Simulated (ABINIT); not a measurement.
# SnSe2 (P-3m1): G0W0 in ABINIT against the plane-wave cutoff, part 2 of 2

How does the gap of SnSe2 (P-3m1) converge in the plane-wave cutoff?

ABINIT 10.8.3; PBE and many-body steps on it, plane waves. Known limits of the many-body steps: not at the basis limit; exchange with frozen shells missing; no spin-orbit coupling; coarse k mesh.

So far. Step 5 (Empty states on the mesh, 3×3×2 mesh, 122 bands): On this mesh the gap is 1.062 eV. Step 6 (Screening, 3×3×2 mesh, 112 bands, screening to 130.6 eV): Local fields lower ε∞ by 12 %. On a Γ-centred mesh this coarse the value itself is usually too large, while a short band sum pulls it down.

## 8. Screening, 3×3×2 mesh, 112 bands, screening to 130.6 eV

This step: RPA screening on PBE, plane waves, norm-conserving pseudopotentials.

Input file run.abi:

```
acell 3*1.0 Angstrom
rprim 
  3.810999999987 0.000000000003 0.000000000000
  -1.905499999996 3.300422813810 0.000000000000
  0.000000000000 0.000000000000 6.136000000000
ntypat 2
znucl 50 34
natom 3
typat 1 2 2
xred 
  0.000000000000 0.000000000000 0.000000000000
  0.333333333333 0.666666666667 0.249000000000
  0.666666666667 0.333333333333 0.751000000000
pp_dirpath "pseudos"
pseudos "Sn.upf, Se.upf"
ecut 31
ngkpt 3 3 2
nshiftk 1
shiftk 0 0 0
kptopt 1
chksymbreak 0
istwfk *1
occopt 1
irdwfk 1
optdriver 3
nband 112
ecuteps 4.8
inclvkb 2
awtr 1
symchi 1
indata_prefix "in"
outdata_prefix "out"
tmpdata_prefix "tmp"
```

Started as:

```console
$ OMP_NUM_THREADS=1 mpirun -n 8 abinit run.abi > log
```

Numbers of over 12 decimals in the logs are rounded to 6 here.

What it wrote:

```text
.Version 10.8.3 of ABINIT. v10.8.2 released Aug 2026.

 Symmetries : space group P-3 m 1 (#164); Bravais hP (primitive hexag.)
[... echo of the input left out ...]
== DATASET  1 ==================================================================
-   mpi_nproc: 8, omp_nthreads: 1 (-1 if OMP is not activated)

--- !DatasetInfo
iteration_state: {dtset: 1, }
dimensions: {natom: 3, nkpt: 6, mband: 112, nsppol: 1, nspinor: 1, nspden: 1, mpw: 4341, }
cutoff_energies: {ecut:  31.0, pawecutdg:  -1.0, }
electrons: {nelect:   4.60000000E+01, charge:   0.00000000E+00, occopt:   1.00000000E+00, tsmear:   1.00000000E-02, }

 SCREENING: Calculation of the susceptibility and dielectric matrices

 Based on a program developped by R.W. Godby, V. Olevano, G. Onida, and L. Reining.
 Incorporated in ABINIT by V. Olevano, G.-M. Rignanese, and M. Torrent.
.Using double precision arithmetic ; gwpc =  8

[... cell and pseudopotentials left out ...]
--------------------------------------------------------------------------------

 ==== K-mesh for the wavefunctions ====
 Number of points in the irreducible wedge :     6
[... list of points left out ...]
 Together with 12 symmetry operations and time-reversal symmetry
 yields    18 points in the full Brillouin Zone.

 ==== Q-mesh for the screening function ====
 Number of points in the irreducible wedge :     6
[... list of points left out ...]
 Together with 12 symmetry operations and time-reversal symmetry
 yields    18 points in the full Brillouin Zone.

 setmesh: FFT mesh size selected  =    24x   24x   45
          total number of points  =        25920

 vcoul_init : cutoff-mode = AUXILIARY_FUNCTION
 q-points for optical limit:   1
     1)      0.000010    0.000020    0.000030

- screening: taking advantage of time-reversal symmetry
- Maximum band index for partially occupied states nbvw = 23
- Remaining bands to be divided among processors   nbcw = 89
- Number of bands treated by each node ~11

 Number of electrons calculated from density =   46.0000; Expected =   46.0000
 average of density, n =  0.088322
 r_s =    1.3930
 omega_plasma =   28.6675 [eV]

 calculating chi0 at frequencies [eV] :
  1    0.000000E+00    0.000000E+00
  2    0.000000E+00    2.866746E+01

--------------------------------------------------------------------------------
  q-point number  1        q = ( 0.000000, 0.000000, 0.000000) [r.l.u.]
--------------------------------------------------------------------------------
[... chi0 elements left out ...]
 For q-point:  0.000010 0.000020 0.000030
  dielectric constant =  20.1411
  dielectric constant without local fields =  22.9864

  Average fulfillment of the sum rule on Im[epsilon] for q-point    1 :     54.70  [%]
[... wings left out ...]
  q-point number  2        q = ( 0.333333, 0.000000, 0.000000) [r.l.u.]
--------------------------------------------------------------------------------
[... chi0 elements left out ...]
  Average fulfillment of the sum rule on Im[epsilon] for q-point    2 :     60.19  [%]

 [... 4 further q-points ...]
```

The job ended after 26 s (8 MPI ranks of Arm Neoverse N1, shared host; peak memory 1.4 GiB).

This step gave:

| Item | Value |
| --- | --- |
| ε∞ with local fields, on this mesh, along the program's q direction | 20.14 |
| the same without local fields | 22.99 |
| plasma frequency | 28.67 eV |
| plane waves in the screening matrix | 263 |

## 9. 31 Ha

The self-energy is evaluated for the states that the input lists, and the levels follow from it, in one-shot runs by the linearised quasiparticle equation.

This step: G0W0 on PBE, plane waves, norm-conserving pseudopotentials.

Edit run.abi of step 8 so:

```diff
@@ -24,8 +24,15 @@
 irdwfk 1
-optdriver 3
+optdriver 4
 nband 112
+gwcalctyp 0
+ecutsigx 31
+symsigma 1
+nkptgw 1
+kptgw 
+  0.0000000000 0.0000000000 0.0000000000
+bdgw 
+  21 25
 ecuteps 4.8
-inclvkb 2
-awtr 1
-symchi 1
+irdscr 1
+ppmodel 1
 indata_prefix "in"
```

What it wrote:

```text
.Version 10.8.3 of ABINIT. v10.8.2 released Aug 2026.

 Symmetries : space group P-3 m 1 (#164); Bravais hP (primitive hexag.)
[... echo of the input left out ...]
== DATASET  1 ==================================================================
-   mpi_nproc: 8, omp_nthreads: 1 (-1 if OMP is not activated)

--- !DatasetInfo
iteration_state: {dtset: 1, }
dimensions: {natom: 3, nkpt: 6, mband: 112, nsppol: 1, nspinor: 1, nspden: 1, mpw: 4341, }
cutoff_energies: {ecut:  31.0, pawecutdg:  -1.0, }
electrons: {nelect:   4.60000000E+01, charge:   0.00000000E+00, occopt:   1.00000000E+00, tsmear:   1.00000000E-02, }

 SIGMA: Calculation of the GW corrections

 Based on a program developped by R.W. Godby, V. Olevano, G. Onida, and L. Reining.
 Incorporated in ABINIT by V. Olevano, G.-M. Rignanese, and M. Torrent.
.Using double precision arithmetic ; gwpc =  8

[... cell and pseudopotentials left out ...]
--------------------------------------------------------------------------------

 ==== K-mesh for the wavefunctions ====
 Number of points in the irreducible wedge :     6
[... list of points left out ...]
 Together with 12 symmetry operations and time-reversal symmetry
 yields    18 points in the full Brillouin Zone.

 ==== Q-mesh for screening function ====
 Number of points in the irreducible wedge :     6
[... list of points left out ...]
 Together with 12 symmetry operations and time-reversal symmetry
 yields    18 points in the full Brillouin Zone.

 vcoul_init : cutoff-mode = AUXILIARY_FUNCTION
 q-points for optical limit:   1
     1)      0.000010    0.000020    0.000030
 setmesh: FFT mesh size selected  =    32x   32x   60
          total number of points  =        61440

 Number of electrons calculated from density =   46.0000; Expected =   46.0000
[...]
number of q-points in IBZ                           6
 number of symmetry operations                      12
 number of k-points in BZ                           18
 number of q-points in BZ                           18
 number of frequencies for dSigma/dE                 9
 frequency step for dSigma/dE [eV]                0.25
 number of omega for Sigma on real axis              0
 max omega for Sigma on real axis  [eV]           0.00
 zcut for avoiding poles [eV]                     0.10

 EPSILON^-1 parameters (SCR file):
 dimension of the eps^-1 matrix on file            263
 dimension of the eps^-1 matrix used               263
 number of plane-waves for wavefunctions          4259
 number of bands                                   112
 number of q-points in IBZ                           6
 number of frequencies                               2
 number of real frequencies                          1
 number of imag frequencies                          1

 matrix elements of self-energy operator (all in [eV])

 Perturbative Calculation

--- !SelfEnergy_ee
iteration_state: {dtset: 1, }
kpoint     : [   0.000,    0.000,    0.000, ]
spin       : 1
KS_gap     :    1.061
QP_gap     :    1.881
Delta_QP_KS:    0.820
data: !SigmaeeData |
     Band     E0 <VxcDFT>   SigX SigC(E0)      Z dSigC/dE  Sig(E)    E-E0       E
       21   3.392 -13.958 -17.174   2.328   0.782  -0.278 -14.653  -0.695   2.697
       22   3.392 -13.958 -17.174   2.328   0.782  -0.278 -14.653  -0.695   2.697
       23   3.798 -14.053 -17.417   2.255   0.785  -0.274 -14.923  -0.870   2.927
       24   4.858 -13.169 -10.123  -3.108   0.804  -0.243 -13.219  -0.050   4.809
       25   6.751 -11.002  -7.091  -3.873   0.809  -0.236 -10.971   0.031   6.782

== END DATASET(S) ==============================================================
================================================================================

 -outvars: echo values of variables after computation  --------
           etotal      0.0000000000E+00
            nband         112
             nkpt           6
          spgroup         164
 [... the other variables as echoed above ...]

 Calculation completed.
```

Run time: 6.3 s. Hardware: 8 MPI ranks; peak memory 1.1 GiB.

This step gave:

```
G0W0 gap on the points computed              : 1.882 eV
starting gap on the mesh                     : 1.061 eV
k of the valence top                         : 0, 0, 0
k of the conduction bottom                   : 0, 0, 0
Z at the valence top                         : 0.785
Z at the conduction bottom                   : 0.804
least direct G0W0 gap on the computed points : 1.882 eV
```

The gap on the mesh goes from 1.06 eV to 1.88 eV, a correction of +0.82 eV.

## 10. Screening, 3×3×2 mesh, 112 bands, screening to 130.6 eV

This step: RPA screening on PBE, plane waves, norm-conserving pseudopotentials.

Edit run.abi of step 9 so:

```diff
@@ -15,3 +15,3 @@
 pseudos "Sn.upf, Se.upf"
-ecut 31
+ecut 39
 ngkpt 3 3 2
@@ -24,15 +24,8 @@
 irdwfk 1
-optdriver 4
+optdriver 3
 nband 112
-gwcalctyp 0
-ecutsigx 31
-symsigma 1
-nkptgw 1
-kptgw 
-  0.0000000000 0.0000000000 0.0000000000
-bdgw 
-  21 25
 ecuteps 4.8
-irdscr 1
-ppmodel 1
+inclvkb 2
+awtr 1
+symchi 1
 indata_prefix "in"
```

What it wrote:

```text
.Version 10.8.3 of ABINIT. v10.8.2 released Aug 2026.

 Symmetries : space group P-3 m 1 (#164); Bravais hP (primitive hexag.)
[... echo of the input left out ...]
== DATASET  1 ==================================================================
-   mpi_nproc: 8, omp_nthreads: 1 (-1 if OMP is not activated)

--- !DatasetInfo
iteration_state: {dtset: 1, }
dimensions: {natom: 3, nkpt: 6, mband: 112, nsppol: 1, nspinor: 1, nspden: 1, mpw: 6092, }
cutoff_energies: {ecut:  39.0, pawecutdg:  -1.0, }
[...]
--------------------------------------------------------------------------------
[... chi0 elements left out ...]
 For q-point:  0.000010 0.000020 0.000030
  dielectric constant =  20.1596
  dielectric constant without local fields =  23.0074

  Average fulfillment of the sum rule on Im[epsilon] for q-point    1 :     54.59  [%]
[... wings left out ...]
  q-point number  2        q = ( 0.333333, 0.000000, 0.000000) [r.l.u.]
--------------------------------------------------------------------------------
[... chi0 elements left out ...]
  Average fulfillment of the sum rule on Im[epsilon] for q-point    2 :     60.07  [%]

 [... 4 further q-points ...]
```

Wall time 29 s (8 MPI ranks); peak memory 1.5 GiB; 3.9 min of CPU time.

This step gave:

```
ε∞ with local fields, on this mesh, along the program's q direction : 20.16
the same without local fields                                       : 23.01
plasma frequency                                                    : 28.67 eV
plane waves in the screening matrix                                 : 263
```

## 11. 39 Ha

This step: G0W0 on PBE, plane waves, norm-conserving pseudopotentials.

Edit run.abi of step 10 so:

```diff
@@ -24,8 +24,15 @@
 irdwfk 1
-optdriver 3
+optdriver 4
 nband 112
+gwcalctyp 0
+ecutsigx 39
+symsigma 1
+nkptgw 1
+kptgw 
+  0.0000000000 0.0000000000 0.0000000000
+bdgw 
+  21 25
 ecuteps 4.8
-inclvkb 2
-awtr 1
-symchi 1
+irdscr 1
+ppmodel 1
 indata_prefix "in"
```

What it wrote:

```text
.Version 10.8.3 of ABINIT. v10.8.2 released Aug 2026.

 Symmetries : space group P-3 m 1 (#164); Bravais hP (primitive hexag.)
[... echo of the input left out ...]
== DATASET  1 ==================================================================
-   mpi_nproc: 8, omp_nthreads: 1 (-1 if OMP is not activated)

--- !DatasetInfo
iteration_state: {dtset: 1, }
dimensions: {natom: 3, nkpt: 6, mband: 112, nsppol: 1, nspinor: 1, nspden: 1, mpw: 6092, }
cutoff_energies: {ecut:  39.0, pawecutdg:  -1.0, }
[...]
23   3.798 -14.046 -17.403   2.249   0.787  -0.271 -14.918  -0.871   2.927
       24   4.861 -13.167 -10.116  -3.112   0.804  -0.244 -13.216  -0.049   4.812
       25   6.747 -11.004  -7.092  -3.874   0.809  -0.237 -10.973   0.030   6.777

== END DATASET(S) ==============================================================
================================================================================

 -outvars: echo values of variables after computation  --------
           etotal      0.0000000000E+00
            nband         112
             nkpt           6
          spgroup         164
 [... the other variables as echoed above ...]

 Calculation completed.
```

Elapsed: 7 s, on 8 MPI ranks; peak memory 1.3 GiB; 56 s of CPU time.

Numbers from this step:

```yaml
g0w0_gap_on_the_points_computed: 1.885 eV
starting_gap_on_the_mesh: 1.063 eV
k_of_the_valence_top: 0, 0, 0
k_of_the_conduction_bottom: 0, 0, 0
least_direct_g0w0_gap_on_the_computed_points: 1.885 eV
```

Against the run before, the gap moves by +0.003 eV.

## 12. Screening, 3×3×2 mesh, 112 bands, screening to 130.6 eV

This step: RPA screening on PBE, plane waves, norm-conserving pseudopotentials.

Edit run.abi of step 11 so:

```diff
@@ -15,3 +15,3 @@
 pseudos "Sn.upf, Se.upf"
-ecut 39
+ecut 49
 ngkpt 3 3 2
@@ -24,15 +24,8 @@
 irdwfk 1
-optdriver 4
+optdriver 3
 nband 112
-gwcalctyp 0
-ecutsigx 39
-symsigma 1
-nkptgw 1
-kptgw 
-  0.0000000000 0.0000000000 0.0000000000
-bdgw 
-  21 25
 ecuteps 4.8
-irdscr 1
-ppmodel 1
+inclvkb 2
+awtr 1
+symchi 1
 indata_prefix "in"
```

What it wrote:

```text
.Version 10.8.3 of ABINIT. v10.8.2 released Aug 2026.

 Symmetries : space group P-3 m 1 (#164); Bravais hP (primitive hexag.)
[... echo of the input left out ...]
== DATASET  1 ==================================================================
-   mpi_nproc: 8, omp_nthreads: 1 (-1 if OMP is not activated)

--- !DatasetInfo
iteration_state: {dtset: 1, }
dimensions: {natom: 3, nkpt: 6, mband: 112, nsppol: 1, nspinor: 1, nspden: 1, mpw: 8557, }
cutoff_energies: {ecut:  49.0, pawecutdg:  -1.0, }
[...]
--------------------------------------------------------------------------------
[... chi0 elements left out ...]
 For q-point:  0.000010 0.000020 0.000030
  dielectric constant =  20.1611
  dielectric constant without local fields =  23.0091

  Average fulfillment of the sum rule on Im[epsilon] for q-point    1 :     54.59  [%]
[... wings left out ...]
  q-point number  2        q = ( 0.333333, 0.000000, 0.000000) [r.l.u.]
--------------------------------------------------------------------------------
[... chi0 elements left out ...]
  Average fulfillment of the sum rule on Im[epsilon] for q-point    2 :     60.07  [%]

 [... 4 further q-points ...]
```

It took 34 s on 8 MPI ranks; peak memory 1.8 GiB; 4.5 min of CPU time.

Numbers from this step:

* ε∞ with local fields, on this mesh, along the program's q direction: 20.16
* the same without local fields: 23.01
* plasma frequency: 28.67 eV
* plane waves in the screening matrix: 263

## 13. 49 Ha

This step: G0W0 on PBE, plane waves, norm-conserving pseudopotentials.

Edit run.abi of step 12 so:

```diff
@@ -24,8 +24,15 @@
 irdwfk 1
-optdriver 3
+optdriver 4
 nband 112
+gwcalctyp 0
+ecutsigx 49
+symsigma 1
+nkptgw 1
+kptgw 
+  0.0000000000 0.0000000000 0.0000000000
+bdgw 
+  21 25
 ecuteps 4.8
-inclvkb 2
-awtr 1
-symchi 1
+irdscr 1
+ppmodel 1
 indata_prefix "in"
```

What it wrote:

```text
.Version 10.8.3 of ABINIT. v10.8.2 released Aug 2026.

 Symmetries : space group P-3 m 1 (#164); Bravais hP (primitive hexag.)
[... echo of the input left out ...]
== DATASET  1 ==================================================================
-   mpi_nproc: 8, omp_nthreads: 1 (-1 if OMP is not activated)

--- !DatasetInfo
iteration_state: {dtset: 1, }
dimensions: {natom: 3, nkpt: 6, mband: 112, nsppol: 1, nspinor: 1, nspden: 1, mpw: 8557, }
cutoff_energies: {ecut:  49.0, pawecutdg:  -1.0, }
[...]
23   3.798 -14.046 -17.403   2.249   0.787  -0.271 -14.918  -0.871   2.927
       24   4.861 -13.167 -10.117  -3.112   0.804  -0.244 -13.217  -0.050   4.811
       25   6.747 -11.004  -7.094  -3.874   0.809  -0.237 -10.975   0.029   6.776

== END DATASET(S) ==============================================================
================================================================================

 -outvars: echo values of variables after computation  --------
           etotal      0.0000000000E+00
            nband         112
             nkpt           6
          spgroup         164
 [... the other variables as echoed above ...]

 Calculation completed.
```

Elapsed: 7.6 s, on 8 MPI ranks; peak memory 1.5 GiB; 60 s of CPU time.

This step gave:

* G0W0 gap on the points computed: 1.884 eV
* starting gap on the mesh: 1.062 eV
* k of the valence top: 0, 0, 0
* k of the conduction bottom: 0, 0, 0
* least direct G0W0 gap on the computed points: 1.884 eV

Against the run before, the gap moves by −0.001 eV.

## 14. Side by side

Times are wall times on 8 MPI ranks of Arm Neoverse N1, shared host, good to a factor of about two. A run's time includes the screening step that it read.

| run | mesh | bands | screening cutoff (eV) | DFT gap (eV) | gap on the mesh (eV) | direct (eV) | ε∞ used | time |
| --- | --- | --- | --- | --- | --- | --- | --- | --- |
| 23 Ha | 3×3×2 | 112 | 130.6 | 1.006 | 1.834 | 1.834 | 20.64 | 24 s |
| 31 Ha | 3×3×2 | 112 | 130.6 | 1.061 | 1.882 | 1.882 | 20.14 | 32 s |
| 39 Ha | 3×3×2 | 112 | 130.6 | 1.063 | 1.885 | 1.885 | 20.16 | 36 s |
| 49 Ha | 3×3×2 | 112 | 130.6 | 1.062 | 1.884 | 1.884 | 20.16 | 41 s |

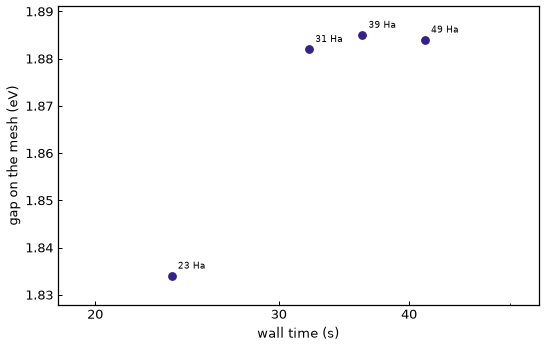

Result against wall time.

## 15. What came out

- 23 Ha: 1.834 eV
- 31 Ha: 1.882 eV
- 39 Ha: 1.885 eV
- 49 Ha: 1.884 eV
- known limits: not at the basis limit; exchange with frozen shells missing; no spin-orbit coupling; coarse k mesh

What this shows: The setting moved: plane-wave cutoff. From 23 Ha to 49 Ha the gap moves by +0.05 eV. It holds to 0.03 eV from 31 Ha on. Bands and screening cutoff are coupled, so a series along one setting does not show full convergence. Bands and cutoff are finite, so the gap is not at the basis limit. The miss can reach some tenths of an eV and take either sign; the mesh is an error of its own. In the G0W0 runs levels were corrected at 1 k point alone, so a gap called «on the mesh» is the least over those, and an edge elsewhere would be missed. The 3×3×2 mesh is coarse for this cell, which bears on the long-range parts of exchange and screening. The norm-conserving file of at least one element keeps a d shell over frozen s and p shells of the same row. Exchange with those shells is missing from the self-energy, an error of 0.3 to 0.9 eV in cases checked, whose sign depends on which edge lies on those atoms. The many-body steps are scalar-relativistic: spin-orbit coupling is not in them.

[Paths, hosts, dates, memory and timing lines, banners, echoed tables and standing remarks are left out of the program output.]

[Logs are printed without paths, hosts, clocks, repeated set-up lines and the standing remarks that a program may print on its own settings, such as how far it seeks lower states.]

[Runs of the session that timed out or met a known fault of the program may be left out.]

[Hosts, paths, dates, database ids (printed as entryN), source tags and the programs' standing remarks are cut or masked in the printed files.]

[G0W0 gaps are taken among the corrected bands and points alone; a level outside them can change the order at an edge.]

[Where the unnamed code stands beside ABINIT at settings called matched, ABINIT's density can come from a denser mesh and the files from another edition; pairs whose starting gaps differed by over 0.03 eV were left out, so agreement reads better than it is.]
